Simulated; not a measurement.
## One crystal, many levels of theory: WO3 (P6/mmm)

Wanted: a ladder of band gaps for WO3 (P6/mmm), from density functionals to G0W0.

Main program and level: unnamed code; density functionals, hybrids and G0W0, plane waves, PAW.

## Step 1: The structure

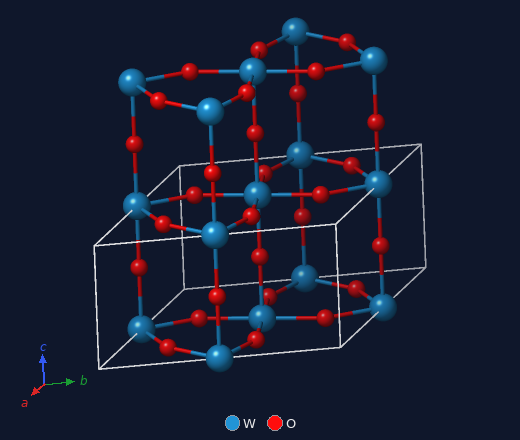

The cell as given, slightly off an axis (tungsten blue, oxygen red). 1×1×2 cells are drawn. Some periodic images of atoms are drawn too.

The cell and positions come from the Crystallography Open Database and are kept as given unless a step says otherwise. Spin-orbit coupling is left out unless a step names it. The default PAW set here is soft_2. Its files were made with PBE.

## Step 2: LDA on the 6×6×6 mesh

Levels along a band path and on the mesh show where this functional puts the band edges.

This step: DFT, LDA, plane waves, PAW.

input.yaml

```yaml
crystal:
  lattice:
    - [7.298, 0.0, 0.0]
    - [-3.649, 6.3202533968, 0.0]
    - [0.0, 0.0, 3.899]
  atoms:
    - { symbol: W, position: [0.5, 0.0, 0.0] }
    - { symbol: W, position: [0.5, 0.5, 0.0] }
    - { symbol: W, position: [0.0, 0.5, 0.0] }
    - { symbol: O, position: [0.5, 0.0, 0.5] }
    - { symbol: O, position: [0.5, 0.5, 0.5] }
    - { symbol: O, position: [0.0, 0.5, 0.5] }
    - { symbol: O, position: [0.212, 0.424, 0.0] }
    - { symbol: O, position: [0.788, 0.212, 0.0] }
    - { symbol: O, position: [0.576, 0.788, 0.0] }
    - { symbol: O, position: [0.788, 0.576, 0.0] }
    - { symbol: O, position: [0.212, 0.788, 0.0] }
    - { symbol: O, position: [0.424, 0.212, 0.0] }
kpoints:
  mp_grid: { grid: [6, 6, 6] }
  band_path:
    path:
      - [[0.0, 0.0, 0.0], [0.5, 0.0, 0.0], [0.33333333, 0.33333333, 0.0], [0.0, 0.0, 0.0], [0.0, 0.0, 0.5], [0.5, 0.0, 0.5], [0.33333333, 0.33333333, 0.5], [0.0, 0.0, 0.5]]
      - [[0.5, 0.0, 0.5], [0.5, 0.0, 0.0]]
      - [[0.33333333, 0.33333333, 0.5], [0.33333333, 0.33333333, 0.0]]
    npoints: 10
hamiltonian:
  xc: lda
scf:
  occupations: { method: fermi_dirac, width: 0.02 }
  n_extra_bands: 8
output:
  eigenvalues: true
  write_density: true
  write_potential: true
  elf: true
  volumetric_format: npy
```

Run with:

```bash
$ dft run input.yaml --threads 3 --pin off --max-ram 92160MiB --backend cuda --events-out ev --progress --plain --runs-dir out --devices 1 --max-vram 13GiB
```

Numbers of over 12 decimals in the logs are rounded to 6 here.

The log of the run:

```text
scf.n_extra_bands = 8 over 48 filled bands (N_el = 96.0): the run solves 56 bands
GPUs: using 1 of 1 available (devices: 1).
Engine: dft, x86_64-unknown-linux-gnu
Pseudopotentials: kind: paw
Pseudopotential: W, paw, valence charge 14, recommended cutoff 420 eV (normal), W.paw
Pseudopotential: O, paw, valence charge 6, recommended cutoff 420 eV (normal), O.paw
Functional definition: SPW92
  exchange = slater_x
  correlation = pw_c
device memory: the entry about to start is reckoned to put 3.5 GiB on a device that reports 69.9 GiB free (of which the cap on the GPU budget leaves the run 13.0 GiB)
GPU FFT provider: cuFFT
GPU libraries: cuBLAS 13.8.2, cuFFT 12.4.0, cuSOLVER 12.3.4
Crystal: 12 atoms, lattice volume = 179.842 Å³
Basis set: ecut = 420 eV, 3493 PW (Γ)
Bands: 56, of which v1, the nominal top of the filled ones, is band 48 counted from 1 (47 counted from 0)
Symmetry: 24 space group operations
Space group: P6/mmm (ITA 191), of the structure as read, at distance tolerance 5.6e-5 Å
k-points: 28 of 216
Non-local potential: W, projectors of the file, l = 0: 3, l = 1: 2, l = 2: 2, l = 3: 1
Non-local potential: O, projectors of the file, l = 0: 2, l = 1: 2, l = 2: 1
PAW form: soft (Blöchl's): semilocal exchange-correlation on the pseudo side does not see the compensation charge
PAW frozen core: W, regenerated for the run's functional, and the local potential with it (the file was generated under x = pbe(κ = 0.804, μ = 0.219515), c = pbe(β = 0.066725))
PAW frozen core: O, regenerated for the run's functional, and the local potential with it (the file was generated under x = pbe(κ = 0.804, μ = 0.219515), c = pbe(β = 0.066725))
PAW one-centre angular grid: W, 590 points (default); XC on 64 Gauss nodes
PAW one-centre angular grid: O, 110 points (default); XC on 64 Gauss nodes
Initial density: superposition of atomic densities (neutral atoms: chi_scale 0, normalization atom), corrected by the library's trained network
Initial wavefunctions: pseudopotential atomic-orbital guess
GPU buffer pool allocated for 67500 grid points (all kernels)
GPU transforms: local potential and band sums: pruned to the plane-wave sphere, on 50×50×27
Functional: x = slater, c = lda
SCF iter   1: F=—  HF=-35389.709789 eV  |F-HF|=—  |Δ(HF+E_count)|=         —  Δρ=2.05e-2  dr2=7.61e-1  ethr=1.77e-3  ⟨swp⟩=6.6  Hψ=6024  notcnv=0
preconditioner: auto → Resta (q_TF=auto, 2.457 Å⁻¹)  ε∞=6.7  [insulator: Δε(μ)=0.172 eV  Ē_g=9.801 eV  σ=0.020 eV  W_gap=0.96  n_scr=44 (ndim 8)  ℏωp=23.5 eV  f_vac=0.258  D(μ)=0.04/eV (n_scr^D=0)  ε∞_Penn≈6.7  vacuum switching on, ρ_ref=7.0e-3 e/Å³]
SCF iter   2: F=—  HF=-35389.580642 eV  |F-HF|=—  |Δ(HF+E_count)|=   1.29e-1  Δρ=8.78e-3  dr2=1.11e-1  ethr=7.92e-4  ⟨swp⟩=2.1  Hψ=2820  notcnv=0
SCF iter   3: F=—  HF=-35389.559013 eV  |F-HF|=—  |Δ(HF+E_count)|=   2.16e-2  Δρ=2.29e-3  dr2=5.78e-3  ethr=1.16e-4  ⟨swp⟩=2.1  Hψ=2588  notcnv=0
SCF iter   4: F=—  HF=-35389.558154 eV  |F-HF|=—  |Δ(HF+E_count)|=   8.59e-4  Δρ=9.86e-4  dr2=1.60e-3  ethr=6.02e-6  ⟨swp⟩=2.4  Hψ=2794  notcnv=0
SCF iter   5: F=—  HF=-35389.558114 eV  |F-HF|=—  |Δ(HF+E_count)|=   4.03e-5  Δρ=2.80e-4  dr2=1.59e-4  ethr=1.67e-6  ⟨swp⟩=2.0  Hψ=2324  notcnv=0
SCF iter   6: F=—  HF=-35389.557473 eV  |F-HF|=—  |Δ(HF+E_count)|=   6.40e-4  Δρ=1.29e-4  dr2=4.25e-5  ethr=1.66e-7  ⟨swp⟩=2.0  Hψ=2453  notcnv=0
SCF iter   7: F=—  HF=-35389.557590 eV  |F-HF|=—  |Δ(HF+E_count)|=   1.17e-4  Δρ=5.59e-5  dr2=7.25e-6  ethr=4.43e-8  ⟨swp⟩=1.5  Hψ=1630  notcnv=0
SCF iter   8: F=-35389.557590 eV  HF=-35389.557590 eV  |F-HF|=3.16e-8  |Δ(HF+E_count)|=   4.15e-7  Δρ=5.48e-6  dr2=6.38e-8  ethr=1.04e-10  ⟨swp⟩=2.2  Hψ=4821  notcnv=0
SCF 1 converged in 8 iterations: F = -35389.557590 eV  dr2 = 6.38e-8
[...]
device memory: the entry about to start is reckoned to put 3.4 GiB on a device that reports 61.2 GiB free (of which the cap on the GPU budget leaves the run 13.0 GiB)
NSCF: frozen V_eff on 93 k-points
SCF converged after 8 iterations
Free energy (F): -35389.557590 eV
Harris-Foulkes:  -35389.557590 eV  (|F-HF|=3.16e-8)
Internal energy: -35389.557590 eV  (E = F + TS)
E sigma→0 (E₀):  -35389.557590 eV
Entropy (-TS):   -0.000000 eV (-0.000 meV/atom)
Fermi energy:    4.897176 eV
--- Per-component energies (eV) ---
  E_band       = -1188.130236
  E_kinetic    = 2897.584816
  E_local      = -10065.970735  (includes V_loc(G=0)·N_el)
  E_nonlocal   = 457.257162
  E_hartree    = 3888.934108
  E_xc         = -1435.003801
  E_vxc        = -1539.134660  (∫ρ·V_xc dr)
  E_paw        = -26248.697111  (= ΣΔE_a)
  E_vpaw       = -715.766387  (= ΣTr[D̂ρ^β])
  E_aug_tail   = 0.022445  (compensation charges beyond the density's cutoff)
  E_ewald      = -4885.406227
  E_core_change = 1.721752  (= ΣΔE_core)
  E_smearing   = -0.000000  (= −TS)
  E_closure    = 0.000000  (closes the sum)
  Σ components = -35389.557590   (vs F -35389.557590, Δ=0.00e0)
--- Band table (eV; the first three rows and the last of 28) ---
  k-point 0: bands = [... 44 lower, 3.5385, 3.6890, 3.7336, 3.7336, 5.1357, 5.2543, 5.2543, 7.0086, ... 4 higher]
  k-point 1: bands = [... 44 lower, 3.3264, 3.5688, 3.5998, 3.5998, 6.2389, 6.3216, 6.3216, 7.0174, ... 4 higher]
  k-point 2: bands = [... 44 lower, 3.3280, 4.2831, 4.3594, 4.3594, 7.0309, 7.0309, 7.6987, 7.7583, ... 4 higher]
  k-point 27: bands = [... 44 lower, 3.7857, 4.3152, 4.4049, 4.4049, 7.0880, 8.5836, 8.5836, 8.6098, ... 4 higher]
```

Wall time 9.5 s (1 × NVIDIA H100 80GB HBM3 (shared by 6 runs) with 3 threads of AMD EPYC 7R13 (Zen 3), shared host); peak memory 1 GiB; 6.5 s of CPU time.

In the SCF lines HF is the Harris–Foulkes energy and dr2 the Hartree energy of the density residual, in eV; the loop may stop once dr2 is under the threshold and the program's other checks hold. Hψ counts applications of the Hamiltonian.

This step gave:

* filled bands: 48
* gap: 0.5146 eV
* valence top at: A
* conduction bottom at: Γ
* least direct gap: 1.402 eV

Over mesh and path the gap is 0.515 eV, from k = (0.000, 0.000, 0.500) to k = Γ. The least direct gap found is 1.402 eV, at k = Γ.

## Step 3: LDA+SOC on the 6×6×6 mesh

This run has two-component orbitals with spin-orbit coupling.

This step: DFT, LDA with spin-orbit coupling, plane waves, PAW.

input.yaml, the sections that differ from step 2:

```yaml
kpoints:
  mp_grid: { grid: [6, 6, 6] }
  band_path:
    path:
      - [0.0, 0.0, 0.0]
      - [0.5, 0.0, 0.0]
      - [0.33333333, 0.33333333, 0.0]
      - [0.0, 0.0, 0.5]
      - [0.5, 0.0, 0.5]
      - [0.33333333, 0.33333333, 0.5]
    npoints: 1
scf:
  occupations: { method: fermi_dirac, width: 0.02 }
  n_extra_bands: 16
magnetization:
  noncollinear: true
  spin_orbit: true
output:
  eigenvalues: true
# crystal, hamiltonian: as in step 2
```

The log of the run:

```text
[...]
GPUs: using 1 of 1 available (devices: 1).
[...]
non-collinear run that drives no moment, with spin-orbit: no starting moment large enough to seed its density (crystal.atoms[].spin), no starting occupations that ask for one, no magnetisation constraint and no magnetic field, so the semilocal B_xc is pinned to zero
[...]
GPU FFT provider: cuFFT
GPU libraries: cuBLAS 13.8.2, cuFFT 12.4.0, cuSOLVER 12.3.4
Crystal: 12 atoms, lattice volume = 179.842 Å³
Basis set: ecut = 420 eV, 3493 PW (Γ)
Bands: 112, of which v1, the nominal top of the filled ones, is band 96 counted from 1 (95 counted from 0)
Symmetry: 24 space group operations + 24 with time reversal
[...]
k-points: 28 of 216
Projection manifold: j_resolved (fully-relativistic pseudo-atomic orbitals)
[...]
GPU buffer pool allocated for 67500 grid points (all kernels)
[...]
site 7: m = (+0.0000, +0.0000, +0.0000) μB, |m| = 0.0000 μB  (R = 0.78 Å)
  site 8: m = (+0.0000, +0.0000, +0.0000) μB, |m| = 0.0000 μB  (R = 0.78 Å)
  site 9: m = (+0.0000, +0.0000, +0.0000) μB, |m| = 0.0000 μB  (R = 0.78 Å)
  site 10: m = (+0.0000, +0.0000, +0.0000) μB, |m| = 0.0000 μB  (R = 0.78 Å)
  site 11: m = (+0.0000, +0.0000, +0.0000) μB, |m| = 0.0000 μB  (R = 0.78 Å)
Free energy (F): -35460.452821 eV
[...]
Internal energy: -35460.452821 eV  (E = F + TS)
E sigma→0 (E₀):  -35460.452821 eV
Entropy (-TS):   -0.000000 eV (-0.000 meV/atom)
Fermi energy:    4.873581 eV
[...]
--- Band table (eV; the first three rows and the last of 28) ---
  k-point 0: bands = [... 92 lower, 3.7287, 3.7287, 3.7612, 3.7612, 5.0933, 5.0933, 5.1076, 5.1076, ... 12 higher]
  k-point 1: bands = [... 92 lower, 3.5784, 3.5784, 3.6213, 3.6213, 6.1802, 6.1802, 6.1964, 6.1964, ... 12 higher]
  k-point 2: bands = [... 92 lower, 4.3472, 4.3472, 4.3695, 4.3695, 6.7874, 6.7874, 7.2266, 7.2266, ... 12 higher]
  k-point 27: bands = [... 92 lower, 4.3981, 4.3981, 4.4104, 4.4104, 7.0721, 7.0721, 8.3839, 8.3839, ... 12 higher]
[key lines of the parts left out:]
SCF converged after 11 iterations
Magnetization: |M| = 0.0000 μB,  M = (+0.0000, +0.0000, +0.0000) μB
```

Run time: 13 s. Hardware: 1 × NVIDIA H100 80GB HBM3 (shared by 6 runs) with 3 threads; peak memory 1 GiB; 21 s of CPU time.

Numbers from this step:

```yaml
gap: 0.4667 eV
valence_top_at: A
conduction_bottom_at: Γ
least_direct_gap: 1.332 eV
```

Over mesh and listed points the gap is 0.467 eV, from k = (0.000, 0.000, 0.500) to k = Γ. The least direct gap found is 1.332 eV, at k = Γ. LDA+SOC against LDA: 0.467 − 0.515 = −0.048 eV, with the same mesh, set of files (read in its fully relativistic form for the spin-orbit run) and cutoff, and both edges at the same k points. The spin-orbit run sees mesh and listed points alone, so its gap is an upper bound: the coupling can move an edge off these points, and the change over the zone, its sign included where it is small, is not known.

## Step 4: HSE06 on the 3×3×4 mesh

HSE06 mixes in a quarter of exact exchange at short range.

This step: DFT, HSE06, plane waves, PAW.

input.yaml, as its differences from that of step 3:

```diff
@@ -19,3 +19,3 @@
 kpoints:
-  mp_grid: { grid: [6, 6, 6] }
+  mp_grid: { grid: [3, 3, 4] }
   band_path:
@@ -30,9 +30,6 @@
 hamiltonian:
-  xc: lda
+  xc: hse06
 scf:
-  occupations: { method: fermi_dirac, width: 0.02 }
-  n_extra_bands: 16
-magnetization:
-  noncollinear: true
-  spin_orbit: true
+  occupations: { method: fixed }
+  n_extra_bands: 8
 output:
```

The log of the run:

```text
[...]
GPUs: using 1 of 1 available (devices: 1).
[...]
davidson cushion auto → on  (no smearing: the cushion is to keep the highest requested band from converging to the state above it; pin scf.eigensolver.cushion to override)
[...]
GPU FFT provider: cuFFT
GPU libraries: cuBLAS 13.8.2, cuFFT 12.4.0, cuSOLVER 12.3.4
Crystal: 12 atoms, lattice volume = 179.842 Å³
Basis set: ecut = 420 eV, 3493 PW (Γ)
[...]
E sigma→0 (E₀):  -36263.792489 eV
Fermi energy:    3.929372 eV
[...]
--- Band table (eV; the first three rows and the last of 9) ---
  k-point 0: bands = [... 44 lower, 2.8204, 2.9718, 3.0143, 3.0143, 5.5834, 5.7105, 5.7105, 7.5111, ... 4 higher]
  k-point 1: bands = [... 44 lower, 2.5325, 3.2457, 3.3103, 3.3103, 7.5291, 7.5291, 7.5311, 7.6118, ... 4 higher]
  k-point 2: bands = [... 44 lower, 2.5412, 3.8484, 3.9294, 3.9294, 7.5441, 7.5441, 9.0467, 9.1032, ... 4 higher]
  k-point 8: bands = [... 44 lower, 3.0497, 3.6053, 3.7000, 3.7000, 7.6491, 9.3287, 9.3287, 9.3424, ... 4 higher]
[key lines of the parts left out:]
Free energy (F): -36263.792489 eV
```

Elapsed: 33 s, on 1 × NVIDIA H100 80GB HBM3 (shared by 6 runs) with 3 threads; peak memory 1.4 GiB; 52 s of CPU time.

This step gave:

* gap: 1.654 eV
* valence top at: A
* conduction bottom at: Γ
* least direct gap: 2.569 eV
* exact-exchange fraction: 0.25

Over mesh and listed points the gap is 1.654 eV, from k = (0.000, 0.000, 0.500) to k = Γ. The least direct gap found is 2.569 eV, at k = Γ. HSE06 against LDA: 1.654 − 0.515 = +1.139 eV. The runs also differ in mesh (6×6×6 and 3×3×4), so how much of this comes from the functional alone is not known.

## Step 5: PBE0 on the 3×3×4 mesh

PBE0 mixes in a quarter of exact exchange at all distances.

This step: DFT, PBE0, plane waves, PAW.

input.yaml, as its differences from that of step 4:

```diff
@@ -30,3 +30,3 @@
 hamiltonian:
-  xc: hse06
+  xc: pbe0
 scf:
```

The log of the run:

```text
[...]
GPUs: using 1 of 1 available (devices: 1).
[...]
GPU FFT provider: cuFFT
GPU libraries: cuBLAS 13.8.2, cuFFT 12.4.0, cuSOLVER 12.3.4
Crystal: 12 atoms, lattice volume = 179.842 Å³
Basis set: ecut = 420 eV, 3493 PW (Γ)
Bands: 56, of which v1, the nominal top of the filled ones, is band 48 counted from 1 (47 counted from 0)
Symmetry: 24 space group operations
[...]
k-points: 9 of 36
[...]
E sigma→0 (E₀):  -36257.131194 eV
Fermi energy:    3.533994 eV
[...]
--- Band table (eV; the first three rows and the last of 9) ---
  k-point 0: bands = [... 44 lower, 2.4564, 2.6028, 2.6453, 2.6453, 5.9113, 6.0426, 6.0426, 7.8755, ... 4 higher]
  k-point 1: bands = [... 44 lower, 2.1571, 2.8505, 2.9145, 2.9145, 7.8940, 7.8940, 7.8977, 7.9811, ... 4 higher]
  k-point 2: bands = [... 44 lower, 2.1654, 3.4528, 3.5340, 3.5340, 7.9094, 7.9094, 9.4418, 9.4997, ... 4 higher]
  k-point 8: bands = [... 44 lower, 2.6569, 3.2108, 3.3067, 3.3067, 8.0138, 9.7225, 9.7225, 9.7362, ... 4 higher]
[key lines of the parts left out:]
Free energy (F): -36257.131194 eV
```

Run time: 27 s. Hardware: 1 × NVIDIA H100 80GB HBM3 (shared by 6 runs) with 3 threads; peak memory 1.4 GiB.

Numbers from this step:

```yaml
gap: 2.377 eV
valence_top_at: A
conduction_bottom_at: Γ
least_direct_gap: 3.266 eV
exact_exchange_fraction: 0.25
```

Over mesh and listed points the gap is 2.377 eV, from k = (0.000, 0.000, 0.500) to k = Γ. The least direct gap found is 3.266 eV, at k = Γ. PBE0 against HSE06: 2.377 − 1.654 = +0.723 eV, with the same mesh, files and cutoff, and both edges at the same k points.

## Step 6: G0W0@LDA, 3×3×4 mesh, 986 empty bands, screening to 180 eV

G0W0 replaces the xc potential by a self-energy built once from the orbitals of the start. Levels are corrected in the window of bands that the input names, at points of the mesh.

This step: G0W0 on LDA, plane waves, PAW.

input.yaml, as its differences from that of step 5:

```diff
@@ -20,17 +20,11 @@
   mp_grid: { grid: [3, 3, 4] }
-  band_path:
-    path:
-      - [0.0, 0.0, 0.0]
-      - [0.5, 0.0, 0.0]
-      - [0.33333333, 0.33333333, 0.0]
-      - [0.0, 0.0, 0.5]
-      - [0.5, 0.0, 0.5]
-      - [0.33333333, 0.33333333, 0.5]
-    npoints: 1
 hamiltonian:
-  xc: pbe0
+  xc: lda
 scf:
   occupations: { method: fixed }
-  n_extra_bands: 8
-output:
-  eigenvalues: true
+gw:
+  n_empty_bands: 986
+  ecut_chi: 180.0
+  qp_bands: [v4, c4]
+  qp_kpoints: band_edges
+  screening: { model: contour_deformation }
```

The log of the run:

```text
GPUs: using 1 of 1 available (devices: 1).
[...]
GPU FFT provider: cuFFT
GPU libraries: cuBLAS 13.8.2, cuFFT 12.4.0, cuSOLVER 12.3.4
Crystal: 12 atoms, lattice volume = 179.842 Å³
Basis set: ecut = 420 eV, 3493 PW (Γ)
Bands: 60, of which v1, the nominal top of the filled ones, is band 48 counted from 1 (47 counted from 0)
Symmetry: 24 space group operations
[...]
k-points: 9 of 36
[...]
0    52      6.9968   -17.4359    -4.3115   -22.4590  0.7224     7.7258     7.7084  root
[...]
8    49      7.0764   -16.4449    -4.5137   -21.6459  0.7243     7.7804     7.7637  root
     8    50      8.5815   -16.9779    -5.2093   -22.8567  0.6775     9.2727     9.2511  root
     8    51      8.5815   -16.9779    -5.2093   -22.8567  0.6775     9.2727     9.2511  root
     8    52      8.5980   -16.9806    -5.3774   -23.0672  0.6841     9.3317     9.3073  root
[key lines of the parts left out:]
SCF converged after 8 iterations
Free energy (F): -35389.489410 eV
Fermi energy:    4.634056 eV
```

It took 72 s on 1 × NVIDIA H100 80GB HBM3 (shared by 6 runs) with 3 threads; peak memory 3.2 GiB.

This step gave:

| Property | Result |
| --- | --- |
| bands summed | 1034 |
| RPA ε∞ on this mesh (eigenvalues) | 8.556, 8.556, 15.86 |
| plane waves in the screening matrix | 975 |
| G0W0 gap over the corrected points | 1.274 eV |
| k of the valence top | 0, 0, -0.5 |
| k of the conduction bottom | 0, 0, 0 |
| starting gap on the mesh | 0.4886 eV |
| Z at the valence top | 0.6692 |
| Z at the conduction bottom | 0.7498 |
| least direct G0W0 gap over the corrected points | 2.184 eV |

Over 7 of 9 irreducible mesh points the G0W0 gap is 1.274 eV, from k = (0.000, 0.000, -0.500) to k = Γ. The LDA gap of this run on the mesh is 0.489 eV. The two states that bound the G0W0 gap lie that far apart at the start, so the correction of the gap is 1.274 − 0.489 = +0.785 eV.

[end of part 1 of 2]

[Paths, hosts, dates, memory and timing lines, banners, echoed tables and standing remarks are left out of the program output.]

[Logs are printed without paths, hosts, clocks, repeated set-up lines and the standing remarks that a program may print on its own settings, such as how far it seeks lower states.]

[Runs of the session that timed out or met a known fault of the program may be left out.]

[Cells called generated may have been cut or substituted from an entry of the Crystallography Open Database or the Materials Project.]

[Hosts, paths, dates, database ids (printed as entryN), source tags and the programs' standing remarks are cut or masked in the printed files.]

[Where an RPA ε∞ is given, it is that of the G0W0 mesh and is not shown converged in it. Names of k-points follow the symmetry that the program found, which can be lower than the space group named. Band edges on a path are those of the sampled points; other points can move an edge, and change direct to indirect where valleys lie close.]

[Hybrid gaps are those of their k-mesh and are not shown converged in it.]
